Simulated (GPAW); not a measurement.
# Dielectric function and optical constants of CaMnSn, part 2 of 2

Aim: the dielectric function of CaMnSn, and the optical constants that follow from it.

GPAW 26.7.0; DFT, PBE, plane-wave PAW (GPAW data sets), scalar-relativistic, RPA, optical limit.

So far. Step 2 (Ground state): There are states at the Fermi level within the smearing, so the occupations stay smeared and the carriers get a Drude term.

## 4. Dielectric function, RPA

Local fields let the induced charge screen the field inside the cell, which as a rule lowers ε, most along directions where the density is uneven.

This step: DFT, PBE, plane-wave PAW (GPAW data sets), scalar-relativistic, RPA, optical limit (GPAW 26.7.0).

df.py reads:

```python
from gpaw.response.df import DielectricFunction

df = DielectricFunction('full.gpw', frequencies={'type': 'nonlinear', 'domega0': 0.03, 'omega2': 8},
                        ecut=80,
                        eta=0.15,
                        nbands=61,
                        rate=0.05,
                        txt='df.txt')
for direction in ['x', 'z']:
    df.get_dielectric_function(xc='RPA', direction=direction, filename=f'df_{direction}.csv')
```

Launch:

```
$ OMP_NUM_THREADS=1 python df.py
```

The program printed:

```text
Using integrator: PointIntegrator
NonLinearFrequencyDescriptor(from 0.000 to 90.926 eV, 532 points)
Nonperiodic BCs:  [False False False]
Using integrator: PointIntegrator
NonLinearFrequencyDescriptor(from 0.000 to 90.926 eV, 532 points)
Nonperiodic BCs:  [False False False]
Using integrator: PointIntegrator

Calculating chi0 body with:
    Ground state adapter containing:
    Number of spins: 2
    Number of kpoints: 384
    Number of irreducible kpoints: 60
    Number of completely occupied states: 31
    Number of partially occupied states: 44

    Linear response parametrization:
    q_c: [0.0, 0.0, 0.0]
    Number of frequency points: 532
    Planewave cutoff: 80.0
    Number of bands: 61
    Number of planewaves: 247
    Broadening (eta): 0.15

Integrating chi0 body.

Symmetries of q_c:
    Direct symmetries (Uq -> q): 8
    Indirect symmetries (TUq -> q): 8
In total 16 allowed symmetries.

60 groups of equivalent kpoints. 84.375% reduction.

Integral kind: spectral function

Calculating chi0 optical extensions with:
    Ground state adapter containing:
    Number of spins: 2
    Number of kpoints: 384
    Number of irreducible kpoints: 60
    Number of completely occupied states: 31
    Number of partially occupied states: 44

    Linear response parametrization:
    Number of frequency points: 532
    Planewave cutoff: 80.0
    Number of bands: 61
    Number of planewaves: 247
    Broadening (eta): 0.15
Integrating chi0 head and wings.

Symmetries of q_c:
    Direct symmetries (Uq -> q): 8
    Indirect symmetries (TUq -> q): 8
In total 16 allowed symmetries.

60 groups of equivalent kpoints. 84.375% reduction.

Integral kind: spectral function wings

Calculating drude chi0 with:
    Number of frequency points:532
    Plasma frequency decay rate: 0.05 eV

    Ground state adapter containing:
    Number of spins: 2
    Number of kpoints: 384
    Number of irreducible kpoints: 60
    Number of completely occupied states: 31
    Number of partially occupied states: 44

Symmetries of q_c:
    Direct symmetries (Uq -> q): 8
    Indirect symmetries (TUq -> q): 8
In total 16 allowed symmetries.

60 groups of equivalent kpoints. 84.375% reduction.

Integral kind: intraband
Plasma frequency:
[[3.4 -0.j 0.  +0.j 0.  -0.j]
 [0.  +0.j 3.4 -0.j 0.  +0.j]
 [0.  -0.j 0.  +0.j 2.52+0.j]]
```

Wall time 2.7 min (1 thread of Arm Neoverse V2, shared host); peak memory 1.8 GiB.

Some rows of df_x.csv (energy; Re and Im without local fields; Re and Im with them):

```text
0.000000, 4699.333980, -0.000000, 4697.869735, -0.000000
0.366838, -42.870414, 58.425635, -44.150645, 58.041395
0.747880, -12.768739, 33.082019, -13.787912, 32.613211
1.143969, -4.416906, 17.520298, -5.595390, 16.710455
1.556014, -1.260896, 13.906439, -1.971287, 13.019637
1.984998, -0.444586, 12.147592, -0.873472, 11.107759
2.431988, -0.539096, 8.937532, -0.892372, 8.243502
2.898142, 0.768703, 8.184407, 0.303711, 7.168025
3.384719, 0.176463, 8.182213, 0.368483, 7.271562
3.893091, 0.424062, 7.217086, 0.423189, 6.420124
4.424758, -0.325099, 7.584691, -0.034262, 6.460486
4.981356, -2.235786, 5.855121, -1.540753, 5.430491
5.564682, -1.619924, 4.519288, -1.062558, 4.156296
6.176709, -1.490400, 3.930554, -0.955565, 3.775265
6.819608, -1.428450, 3.585418, -0.945066, 3.481490
7.495775, -2.009568, 2.827299, -1.559412, 2.926403
8.207861, -1.588010, 2.002216, -1.280120, 2.067757
8.958808, -1.828586, 1.645035, -1.358929, 1.903830
9.751884, -1.426000, 0.806315, -1.168820, 1.306373
```

The Im ε has structure finer than the step of the table below, so its rows give means over 1 eV, whole bins alone (the curve runs from 0.305 to 10.2 eV). Peaks (eV: height): E ∥ z 2.1: 7.22, 4.0: 7.50.

Sum at mesh points, not converged in k. Im ε against photon energy; means over each step:

| photon energy (eV) | E ∥ x | E ∥ z |
| --- | --- | --- |
| 1 | 24.5 | 12.4 |
| 2 | 10.8 | 6.62 |
| 3 | 7.32 | 6.38 |
| 4 | 6.51 | 6.84 |
| 5 | 5.37 | 4.32 |
| 6 | 3.93 | 2.50 |
| 7 | 3.43 | 2.03 |
| 8 | 2.35 | 2.11 |
| 9 | 1.81 | 1.69 |

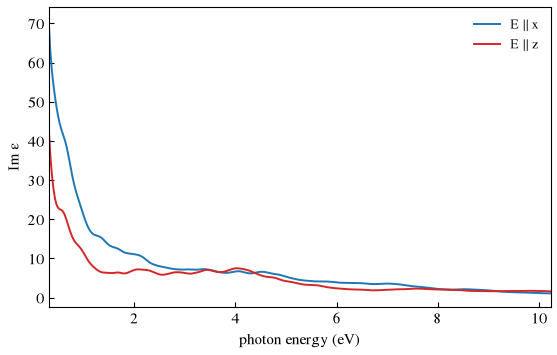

Im ε, plotted against photon energy.

Values under 1 per cm are given as 1; sum at mesh points, not converged in k. Table of absorption coefficient by photon energy:

| photon energy (eV) | E ∥ x (1/cm) | E ∥ z (1/cm) |
| --- | --- | --- |
| 0.492 | 3.0e5 | 2.1e5 |
| 1.010 | 4.0e5 | 2.8e5 |
| 1.486 | 4.3e5 | 2.3e5 |
| 1.985 | 4.9e5 | 2.9e5 |
| 2.508 | 5.3e5 | 3.5e5 |
| 3.018 | 5.6e5 | 4.4e5 |
| 3.510 | 6.6e5 | 5.8e5 |
| 3.980 | 7.1e5 | 7.1e5 |
| 4.516 | 8.6e5 | 8.4e5 |
| 4.981 | 9.6e5 | 8.6e5 |
| 5.515 | 9.2e5 | 8.2e5 |
| 6.021 | 9.7e5 | 7.7e5 |
| 6.494 | 1.0e6 | 7.1e5 |
| 6.985 | 1.1e6 | 6.6e5 |
| 7.496 | 1.2e6 | 7.6e5 |
| 8.026 | 1.2e6 | 8.3e5 |
| 8.516 | 1.2e6 | 8.6e5 |
| 9.023 | 1.2e6 | 8.2e5 |
| 9.483 | 1.2e6 | 8.6e5 |
| 10.026 | 1.2e6 | 9.5e5 |

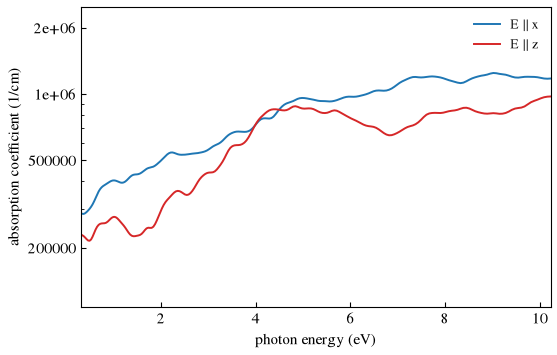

Absorption coefficient against photon energy.

The loss function −Im 1/ε at q → 0 has structure finer than the step of the table below, so its rows give means over 1 eV, whole bins alone (the curve runs from 0.305 to 10.2 eV). Peaks (eV: height): E ∥ z 6.8: 0.534.

Sum at mesh points, not converged in k. Loss function −Im 1/ε at q → 0 against energy loss; means over each step:

| energy loss (eV) | E ∥ x | E ∥ z |
| --- | --- | --- |
| 1 | 0.0428 | 0.0921 |
| 2 | 0.0933 | 0.124 |
| 3 | 0.136 | 0.130 |
| 4 | 0.154 | 0.141 |
| 5 | 0.179 | 0.220 |
| 6 | 0.239 | 0.380 |
| 7 | 0.258 | 0.487 |
| 8 | 0.317 | 0.476 |
| 9 | 0.362 | 0.591 |

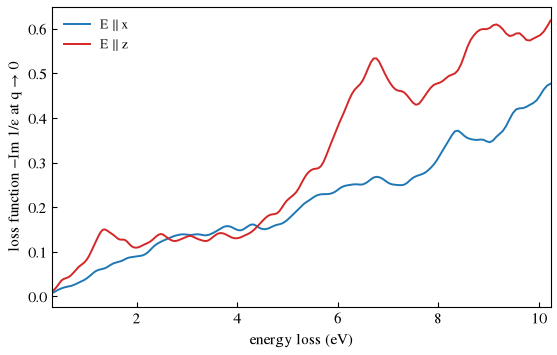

Loss function −Im 1/ε at q → 0 against energy loss.

Sum at mesh points, not converged in k. Reflectivity at normal incidence against photon energy; read off at these points:

| photon energy (eV) | E ∥ x (%) | E ∥ z (%) |
| --- | --- | --- |
| 0.50 | 73.9 | 66.1 |
| 1.00 | 63.9 | 50.7 |
| 1.50 | 51.1 | 29.0 |
| 2.00 | 45.7 | 29.9 |
| 2.50 | 40.4 | 27.3 |
| 3.00 | 35.3 | 28.5 |
| 3.50 | 36.2 | 31.5 |
| 4.00 | 34.5 | 34.4 |
| 4.38 | 34.5 | 38.3 |
| 4.50 | 36.4 | 37.7 |
| 5.00 | 39.7 | 37.0 |
| 5.50 | 35.7 | 33.0 |
| 6.00 | 34.7 | 30.5 |
| 6.50 | 34.3 | 23.4 |
| 7.00 | 34.6 | 17.0 |
| 7.50 | 39.4 | 18.5 |
| 7.91 | 41.1 | 20.1 |
| 8.00 | 40.8 | 20.1 |
| 8.50 | 36.4 | 21.1 |
| 9.00 | 41.7 | 17.8 |
| 9.35 | 44.0 | 16.7 |
| 9.50 | 43.0 | 17.3 |
| 10.00 | 45.0 | 19.5 |

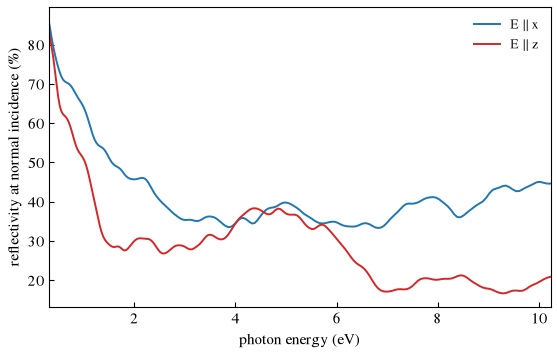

Reflectivity at normal incidence against photon energy.

Sum at mesh points, not converged in k. The Im ε, E ∥ x by photon energy; read off at these points:

| photon energy (eV) | without local fields | with local fields |
| --- | --- | --- |
| 1.0 | 21.3 | 20.8 |
| 2.0 | 12.1 | 11.1 |
| 3.0 | 8.35 | 7.18 |
| 4.0 | 7.53 | 6.68 |
| 4.5 | 7.68 | 6.59 |
| 5.0 | 5.77 | 5.36 |
| 6.0 | 4.05 | 3.90 |
| 7.0 | 3.64 | 3.59 |
| 8.0 | 2.12 | 2.23 |
| 9.0 | 1.57 | 1.85 |
| 10.0 | 0.653 | 1.16 |

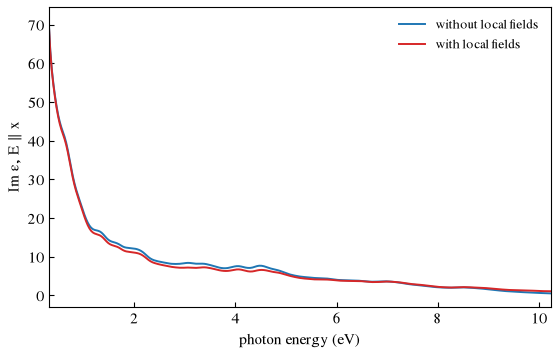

Im ε, E ∥ x against photon energy.

Optical constants at common wavelengths, from n + ik = √ε:

| wavelength (nm) | n x | k x | R (%) x | 1/α x | n z | k z | R (%) z | 1/α z |
| --- | --- | --- | --- | --- | --- | --- | --- | --- |
| 1064 | 2.46 | 3.340 | 57.4 | 25 nm | 1.86 | 2.194 | 42.7 | 39 nm |
| 800 | 2.37 | 2.759 | 50.0 | 23 nm | 2.16 | 1.452 | 28.6 | 44 nm |
| 450 | 1.91 | 1.922 | 37.2 | 19 nm | 2.28 | 1.394 | 28.2 | 26 nm |
| 405 | 1.97 | 1.834 | 35.3 | 18 nm | 2.18 | 1.415 | 28.0 | 23 nm |
| 308 | 1.87 | 1.800 | 34.8 | 14 nm | 2.06 | 1.815 | 34.9 | 14 nm |
| 248 | 1.42 | 1.888 | 39.7 | 10 nm | 1.25 | 1.692 | 37.0 | 12 nm |
| 193 | 1.20 | 1.554 | 33.9 | 9.9 nm | 0.95 | 1.092 | 24.0 | 14 nm |

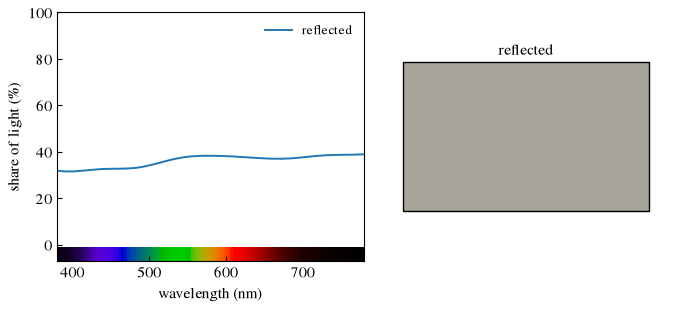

Light reflected across the visible range, with the colour that it makes of daylight (sRGB).

A polished face would reflect 37 % of daylight and look grey (CIE x = 0.325, y = 0.344 under D65).

## 5. Outcome

In words: At this level (PBE, RPA) CaMnSn is a metal. The mesh is too coarse to trust the carriers' weight, the reflectivity or the colour to better than tens of per cent. A polished face would reflect 37 % of daylight and look grey (CIE x = 0.325, y = 0.344 under D65). The carriers' damping of 0.05 eV is typed, not computed; it shapes the response at the lowest energies. Spin-orbit coupling is left out although heavy atoms are present. The magnetic state comes from one start and need not be the lowest. The curves end at 10 eV, about where the summed bands run out. In this version of GPAW the matrix elements of the optical limit are incomplete, which can lower ε − 1 by up to a tenth where first-row anions or d states rule, and shift it by more in d metals. GPAW's carrier term has the form −ωp²/(ω + i·rate)², which damps like twice the rate and fails at low energy, so the curves leave the lowest energies out. The sum runs over mesh points 0.18 Å⁻¹ apart with no interpolation, so peaks are partly noise of the mesh, and the Drude plasma energy, a sum over the Fermi surface, isn't converged.

[Machine, clock and banner lines and Python warnings are left out of the logs.]

[Logs are printed without paths, hosts, clocks, repeated set-up lines and the standing remarks that a program may print on its own settings, such as how far it seeks lower states.]

[Hosts, paths, dates, database ids (printed as entryN), source tags and the programs' standing remarks are cut or masked in the printed files.]
